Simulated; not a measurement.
# Bands of Ge along high-symmetry lines

Ge in the hexagonal space group P6₃/mmc, a = 3.997 Å and c = 6.589 Å. These bands were taken from an r²SCAN calculation by the program (a plane-wave cutoff of 500 eV and 6 × 6 × 4 k-points). Dots are the computed points. Zero is the top of the valence band.

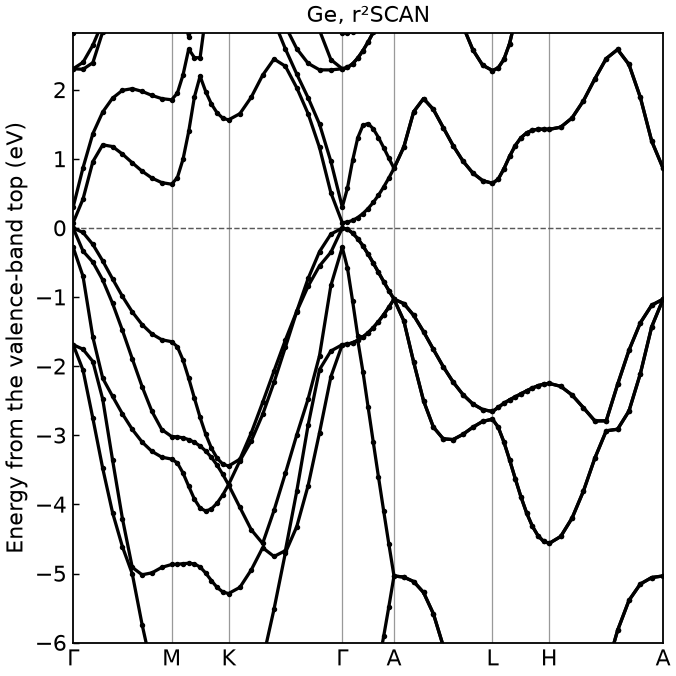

## Exercises

1. Where on the path does the valence band peak?
2. Where does the lowest empty state lie?
3. Is the gap on this path direct, and how large is it?

## Answers

1. At Γ.
2. At Γ.
3. Direct, 0.08 eV.

The run leaves out spin–orbit coupling, which splits some of these bands by up to a few tenths of an eV. Ge normally takes another structure (Fd3̄m).

The underlying crystal structure is not the ambient form of Ge, or its cell was measured under non-ambient conditions.

Measured cost: 8.1 s on 1 × NVIDIA H100 80GB HBM3 (shared by up to 6 runs) with 3 threads of AMD EPYC 7R13 (Zen 3), shared host (SCF and bands, r2SCAN, Ge, 4 atoms, k-mesh 6×6×4, cutoff 500 eV).
